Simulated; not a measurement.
# How many bands does the GW gap of Sr2TaGaO6 (I4/m) need?, part 2 of 2

Aim: see how the G0W0 gap of Sr2TaGaO6 (I4/m) on LDA moves with empty bands and screening cutoff, and what each rung costs.

G0W0 on LDA, plane waves, PAW. Known limits of the many-body steps: not at the basis limit; no spin-orbit coupling.

So far. Step 4 (1236 empty bands, screening to 270 eV): Against the run with 4×4×4 mesh, 729 empty bands, screening to 190 eV, hard PAW files, the gap moves by +0.07 eV.

**5. 2063 empty bands, screening to 380 eV**

input.yaml

```yaml
crystal:
  lattice:
    - [-2.787695, 2.787695, 3.94745]
    - [2.787695, -2.787695, 3.94745]
    - [2.787695, 2.787695, -3.94745]
  atoms:
    - { symbol: Sr, position: [0.75, 0.25, 0.5] }
    - { symbol: Sr, position: [0.25, 0.75, 0.5] }
    - { symbol: Ta, position: [0.5, 0.5, 0.0] }
    - { symbol: Ga, position: [0.0, 0.0, 0.0] }
    - { symbol: O, position: [0.2499, 0.2499, 0.0] }
    - { symbol: O, position: [0.7501, 0.7501, 0.0] }
    - { symbol: O, position: [0.2327, 0.2671, 0.4998] }
    - { symbol: O, position: [0.2671, 0.7673, 0.0344] }
    - { symbol: O, position: [0.7673, 0.7329, 0.5002] }
    - { symbol: O, position: [0.7329, 0.2327, 0.9656] }
kpoints:
  mp_grid: { grid: [4, 4, 4] }
hamiltonian:
  xc: lda
  pseudopotentials: { kind: paw, source: dft }
scf:
  occupations: { method: fixed }
gw:
  n_empty_bands: 2063
  ecut_chi: 380
  qp_bands: [v3, c3]
  qp_kpoints: band_edges
  screening: { model: contour_deformation }
```

The run is started by

```console
dft run input.yaml --threads 4 --pin off --max-ram 138240MiB --backend cuda --events-out ev --progress --plain --runs-dir out --devices 1 --max-vram 26GiB
```

Numbers of over 12 decimals in the logs are rounded to 6 here.

The program printed:

```text
GPUs: using 1 of 1 available (devices: 1).
[...]
GPU FFT provider: cuFFT
GPU libraries: cuBLAS 13.8.2, cuFFT 12.4.0, cuSOLVER 12.3.4
Crystal: 10 atoms, lattice volume = 122.706 Å³
Basis set: ecut = 1020 eV, 9185 PW (Γ)
Bands: 63, of which v1, the nominal top of the filled ones, is band 52 counted from 1 (51 counted from 0)
Symmetry: 8 space group operations
[...]
k-points: 14 of 64
[...]
1    51      9.9971   -25.6994     4.0254   -20.6097  0.7488     8.9168     8.9328  root
[...]
13    52     10.4467   -25.9264     3.9884   -20.8883  0.7489     9.3824     9.3971  root
    13    53     14.7122   -13.2561    -5.1750   -19.4080  0.7992    15.6989    15.6891  root
    13    54     15.6844   -14.6029    -4.9946   -20.7050  0.8116    16.8021    16.7919  root
    13    55     15.7422   -15.4803    -5.2192   -21.6737  0.7739    16.7281    16.7164  root
[key lines of the parts left out:]
SCF converged after 10 iterations
Free energy (F): -35103.947592 eV
Fermi energy:    10.537762 eV
```

Run time: 8.5 min. Hardware: 1 × NVIDIA H100 80GB HBM3 (shared by 3 runs) with 4 threads of AMD EPYC 7R13 (Zen 3), shared host; peak memory 15 GiB; 16 min of CPU time.

Numbers from this step:

| Quantity | Value |
| --- | --- |
| bands summed | 2115 |
| RPA ε∞ on this mesh (eigenvalues) | 4.424, 4.424, 4.440 |
| plane waves in the screening matrix | 2085 |
| G0W0 gap on the mesh | 5.977 eV |
| k of the valence top | 0, 0, 0 |
| k of the conduction bottom | 0, 0, 0 |
| starting gap on the mesh | 3.978 eV |
| least direct G0W0 gap on the computed points | 5.977 eV |

Against the run with 4×4×4 mesh, 1236 empty bands, screening to 270 eV, hard PAW files, the gap moves by +0.05 eV.

**6. Changing the k mesh: 6×6×6 mesh, 321 empty bands, screening to 110 eV, hard PAW files**

Only the mesh changes. It samples the long-range screening, which converges on its own terms. Bands and cutoff differ from the step before, so it is read against an earlier run that matches them.

input.yaml, as its differences from that of step 5:

```diff
@@ -17,3 +17,3 @@
 kpoints:
-  mp_grid: { grid: [4, 4, 4] }
+  mp_grid: { grid: [6, 6, 6] }
 hamiltonian:
@@ -24,4 +24,4 @@
 gw:
-  n_empty_bands: 2063
-  ecut_chi: 380
+  n_empty_bands: 321
+  ecut_chi: 110.0
   qp_bands: [v3, c3]
```

The program printed:

```text
GPUs: using 1 of 1 available (devices: 1).
[...]
GPU FFT provider: cuFFT
GPU libraries: cuBLAS 13.8.2, cuFFT 12.4.0, cuSOLVER 12.3.4
Crystal: 10 atoms, lattice volume = 122.706 Å³
Basis set: ecut = 1020 eV, 9185 PW (Γ)
Bands: 63, of which v1, the nominal top of the filled ones, is band 52 counted from 1 (51 counted from 0)
Symmetry: 8 space group operations
[...]
k-points: 36 of 216
[...]
1    51     10.2511   -25.7304     4.5904   -20.6789  0.7569     9.7873     9.7900  root
[...]
35    52     10.4463   -25.9200     4.5896   -20.8884  0.7572    10.0019    10.0043  root
    35    53     14.7124   -13.2686    -4.7721   -19.4079  0.8028    16.0999    16.0797  root
    35    54     15.6845   -14.6213    -4.4599   -20.7049  0.8164    17.3312    17.3081  root
    35    55     15.7423   -15.4828    -4.6969   -21.6736  0.7791    17.2656    17.2361  root
[key lines of the parts left out:]
SCF converged after 10 iterations
Free energy (F): -35103.948784 eV
Fermi energy:    10.537324 eV
```

Run time: 7.2 min. Hardware: 1 × NVIDIA H100 80GB HBM3 (shared by 3 runs) with 4 threads; peak memory 4.2 GiB; 14 min of CPU time.

Numbers from this step:

* bands summed: 373
* RPA ε∞ on this mesh (eigenvalues): 4.425, 4.425, 4.441
* plane waves in the screening matrix: 331
* G0W0 gap on the mesh: 5.751 eV
* k of the valence top: 0, 0, 0
* k of the conduction bottom: 0, 0, 0
* starting gap on the mesh: 3.978 eV
* least direct G0W0 gap on the computed points: 5.751 eV

Against the run with 4×4×4 mesh, 321 empty bands, screening to 110 eV, hard PAW files, the gap moves by −0.001 eV.

**7. Side by side**

Times are wall times on 1 × NVIDIA H100 80GB HBM3 (shared by 3 runs) with 4 threads of AMD EPYC 7R13 (Zen 3), shared host, good to a factor of about two.

| mesh | files | frequency | bands summed | cutoff (eV) | start (eV) | G0W0 (eV) | time | host memory (GiB) |
| --- | --- | --- | --- | --- | --- | --- | --- | --- |
| 4×4×4 | hard PAW | contour deformation | 373 | 110 | 3.978 | 5.751 | 53 s | 2.4 |
| 4×4×4 | hard PAW | contour deformation | 781 | 190 | 3.978 | 5.855 | 84 s | 4.2 |
| 4×4×4 | hard PAW | contour deformation | 1288 | 270 | 3.978 | 5.924 | 3.2 min | 7.6 |
| 4×4×4 | hard PAW | contour deformation | 2115 | 380 | 3.978 | 5.977 | 8.5 min | 15 |
| 6×6×6 | hard PAW | contour deformation | 373 | 110 | 3.978 | 5.751 | 7.2 min | 4.2 |

The parts of the quasiparticle energy at the two band edges (eV; QP = start + Σx + Σc − Vxc):

| run | edge | start | Σx | Σc | Vxc | Z | QP |
| --- | --- | --- | --- | --- | --- | --- | --- |
| 373 bands | valence top | 10.54 | -26.08 | 4.61 | -21.03 | 0.76 | 10.10 |
| 373 bands | conduction bottom | 14.52 | -13.09 | -4.48 | -18.91 | 0.81 | 15.86 |
| 781 bands | valence top | 10.54 | -26.08 | 4.30 | -21.03 | 0.75 | 9.79 |
| 781 bands | conduction bottom | 14.52 | -13.09 | -4.68 | -18.91 | 0.80 | 15.65 |
| 1288 bands | valence top | 10.54 | -26.08 | 4.12 | -21.03 | 0.75 | 9.62 |
| 1288 bands | conduction bottom | 14.52 | -13.09 | -4.79 | -18.91 | 0.80 | 15.54 |
| 2115 bands | valence top | 10.54 | -26.08 | 3.99 | -21.03 | 0.75 | 9.49 |
| 2115 bands | conduction bottom | 14.52 | -13.09 | -4.87 | -18.91 | 0.80 | 15.46 |

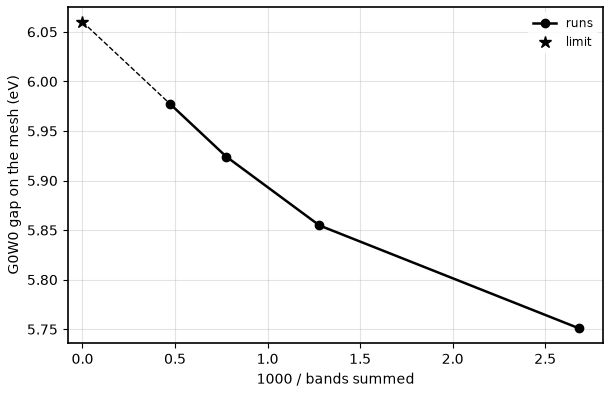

The gap against one over the number of bands; the dashed line carries the two highest rungs to the limit.

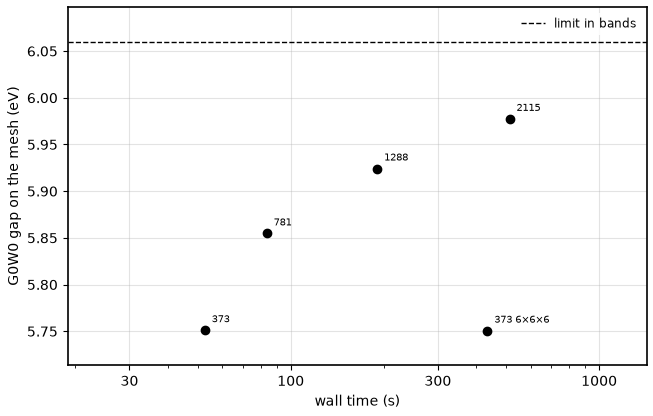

Result against wall time.

**8. Outcome**

| Quantity | Value |
| --- | --- |
| 373 bands, 110 eV | 5.751 eV |
| 781 bands, 190 eV | 5.855 eV |
| 1288 bands, 270 eV | 5.924 eV |
| 2115 bands, 380 eV | 5.977 eV |
| estimated limit in bands and cutoff | 6.06 eV |
| mesh and start | 4×4×4, LDA |

A line in one over the bands through the two highest rungs gives 6.06 eV, +0.08 eV from the top rung; the pair below gives 6.03 eV, in fair agreement. The rungs stand 0.31 eV (373 bands), 0.21 eV (781 bands), 0.14 eV (1288 bands) and 0.08 eV (2115 bands) from it. From 373 to 2115 bands the gap moves by +0.23 eV while the time grows 9.7-fold. Σc changes by −0.62 eV at the valence top and −0.39 eV at the conduction bottom, so the levels themselves move more than the gap between them. On the 6×6×6 mesh in place of 4×4×4 the gap differs by −0.001 eV, of which +0.001 eV is already in the start. The cheapest rung within 0.1 eV of this estimate is that with 2115 bands (8.5 min). Gaps are over the mesh's points; an edge off the mesh would be missed. The many-body steps are scalar-relativistic: spin-orbit coupling is not in them.

[Paths, hosts, dates, memory and timing lines, banners, echoed tables and standing remarks are left out of the program output.]

[Logs are printed without paths, hosts, clocks, repeated set-up lines and the standing remarks that a program may print on its own settings, such as how far it seeks lower states.]

[Runs of the session that timed out or met a known fault of the program may be left out.]

[Cells called generated may have been cut or substituted from an entry of the Crystallography Open Database or the Materials Project.]

[Hosts, paths, dates, database ids (printed as entryN), source tags and the programs' standing remarks are cut or masked in the printed files.]
